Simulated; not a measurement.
## A series of single points on Li

System: Li (Im-3m, 1 atom in the cell).
Method: Kohn-Sham DFT of a periodic cell, PBE, all-electron LAPW, scalar-relativistic, no spin polarisation.

The 7 runs differ only in the geometry, by an even scaling of the cell at fixed fractional positions. The structure derives from an entry of the Crystallography Open Database.

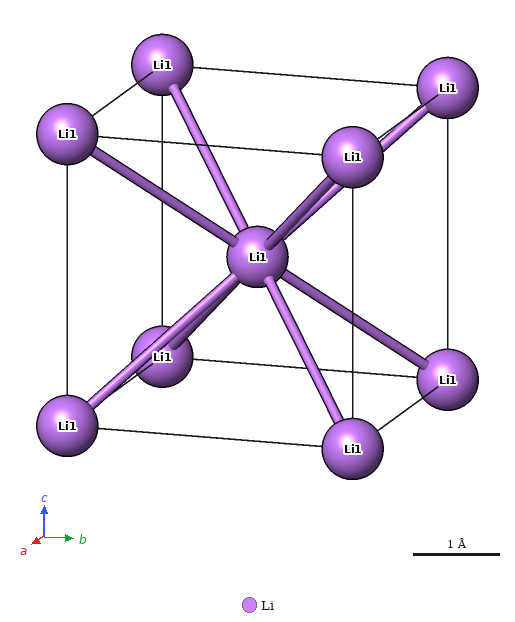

Figure 1. The structure of run 4 (ball-and-stick view of the cell 2 times as large as that of the calculation, set on its symmetry axes, seen slightly off an axis; atoms are numbered from 1 in the order of the input).

### Input of run 4
```yaml
crystal:
  lattice:
    - [-1.75465, 1.75465, 1.75465]
    - [1.75465, -1.75465, 1.75465]
    - [1.75465, 1.75465, -1.75465]
  atoms:
    - { symbol: Li, position: [0.0, 0.0, 0.0] }
kpoints:
  mp_grid: { grid: [11, 11, 11] }
scf:
  occupations: { method: fermi_dirac, width: 0.05 }
hamiltonian:
  xc: pbe
  pseudopotentials: { kind: all_electron, lapw: { basis_error: 0.0005 } }
output:
  forces: true
  stress: true
  eigenvalues: true
```

Command:
```bash
dft run input.yaml --threads 1 --pin off --max-ram 2560MiB --backend cpu --events-out ev --progress --plain --runs-dir out
```

Lattice vectors (Å) and fractional positions of run 4:
```
  -1.754650    1.754650    1.754650
   1.754650   -1.754650    1.754650
   1.754650    1.754650   -1.754650
Li  0.000000  0.000000  0.000000
```

Run 2 differs from it as follows:
```diff
-    - [-1.75465, 1.75465, 1.75465]
-    - [1.75465, -1.75465, 1.75465]
-    - [1.75465, 1.75465, -1.75465]
+    - [-1.7309356065, 1.7309356065, 1.7309356065]
+    - [1.7309356065, -1.7309356065, 1.7309356065]
+    - [1.7309356065, 1.7309356065, -1.7309356065]
```

### Results, with one run withheld

```tsv
run	volume per atom (Å³)	free energy per atom, from the lowest run given (meV)	pressure (GPa)
1	20.312	0.00	−0.04
2	20.744	?	?
3	21.177	1.75	−0.58
4	21.609	3.64	−0.81
5	22.041	6.13	−1.03
6	22.473	9.17	−1.22
7	22.905	12.71	−1.40
```

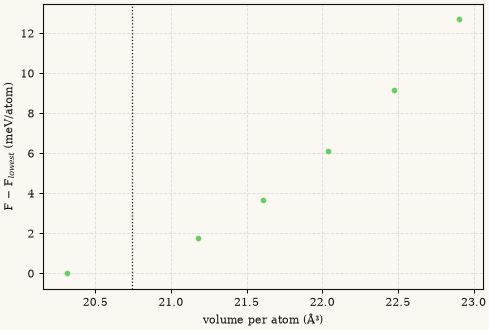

Figure 2. Free energy per atom of the runs given; the dotted line marks run 2.

Estimate the energy of run 2 from the others.

A cubic polynomial in V^(−2/3) (the Birch–Murnaghan form), fitted to the 6 runs given, misses them by under 0.01 meV per atom. With x = V^(−2/3) − 0.12844 Å⁻², it reads F = 4.2492 − 1384.7 x + 1.1446e+05 x² − 3.1618e+05 x³ (meV per atom). At run 2 it gives 0.51 meV per atom, and the run itself gives 0.52. The slope of the fit gives a pressure −dF/dV of −0.33 GPa there, and the run prints −0.32 GPa. The fit has no minimum inside this range.

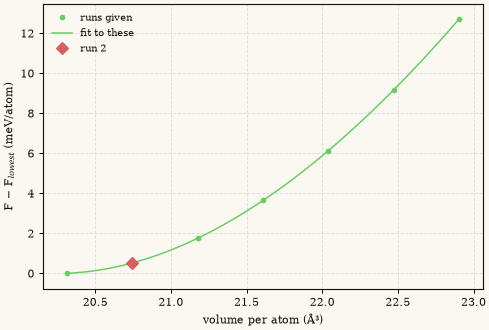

Figure 3. The fit and the withheld run.

### Output, shortened to warnings, some set-up lines, iterations and results (run 2)
```
Basis set: ecut = 80.24440430740773 eV, 43 PW (Γ), exchange–correlation at level 2
Symmetry: 48 space group operations
k-points: 56 of 1331
Initial density: superposition of atomic densities (chi_scale 0.1, normalization cell)
[...]
SCF iter   1: F=—  HF=-204.691042 eV  |F-HF|=—  |Δ(HF+E_count)|=         —  Δρ=1.72e-3  dr2=5.49e-4  ethr=1.82e-5  ⟨swp⟩=4.1  Hψ=2871  notcnv=0
SCF iter   2: F=—  HF=-204.690377 eV  |F-HF|=—  |Δ(HF+E_count)|=   6.64e-4  Δρ=8.58e-4  dr2=1.36e-4  ethr=1.82e-5  ⟨swp⟩=2.0  Hψ=931  notcnv=0
SCF iter   3: F=—  HF=-204.690257 eV  |F-HF|=—  |Δ(HF+E_count)|=   1.20e-4  Δρ=3.88e-5  dr2=2.81e-7  ethr=9.39e-9  ⟨swp⟩=2.0  Hψ=1582  notcnv=0
SCF iter   4: F=-204.690257 eV  HF=-204.690257 eV  |F-HF|=1.05e-9  |Δ(HF+E_count)|=   2.85e-9  Δρ=1.42e-6  dr2=3.70e-10  ethr=9.37e-9  ⟨swp⟩=2.0  Hψ=931  notcnv=0
SCF 1 converged in 4 iterations: F = -204.690257 eV  dr2 = 3.70e-10
SCF converged after 4 iterations
Free energy (F): -204.690257 eV
Harris-Foulkes:  -204.690257 eV  (|F-HF|=1.05e-9)
Internal energy: -204.686547 eV  (E = F + TS)
E sigma→0 (E₀):  -204.688402 eV
Entropy (-TS):   -0.003710 eV (-3.710 meV/atom)
Fermi energy:    0.852586 eV
--- Per-component energies (eV) ---
  E_band       = -91.938046
  E_kinetic    = 202.972679
  E_xc         = -50.705524
  E_electrostatic = -356.953702  (all electrons and nuclei)
  E_smearing   = -0.003710  (= −TS)
  E_closure    = 0.000000  (closes the sum)
  E_atoms      = -202.784629  (free atoms, spherical and without spin; not in F)
  Σ components = -204.690257   (vs F -204.690257, Δ=0.00e0)
  Basis errors (estimates in eV, not in F): energy 1.7e-4 per atom: plane waves 1.7e-4 (1.2e-4 summed), levels above the bands 7.4e-117, relativity 1.4e-9, radial functions 1.7e-6, core shells 0.0e0; eigenvalues (radial functions only) 6.9e-4; not estimated: angular momenta, meshes, grids; target …
--- Forces (eV/Å), atoms counted from 1 ---
  atom   1  Li     0.00000000    -0.00000000    -0.00000000
  max |Σ_I F_I| component: 2.47e-32 eV/Å
--- Stress (GPa, compression-positive) ---
       -0.324757       0.000000       0.000000
        0.000000      -0.324757       0.000000
        0.000000       0.000000      -0.324757
  P = ⅓ Tr σ = -0.3248 GPa (-3.248 kbar)
```

Timing: 7 timed runs behind this (PBE single point) took 0.63 to 1.1 s of wall time each (median 0.64 s), on one thread of Arm Neoverse V2. The hosts were shared with other jobs. The program was a development build.
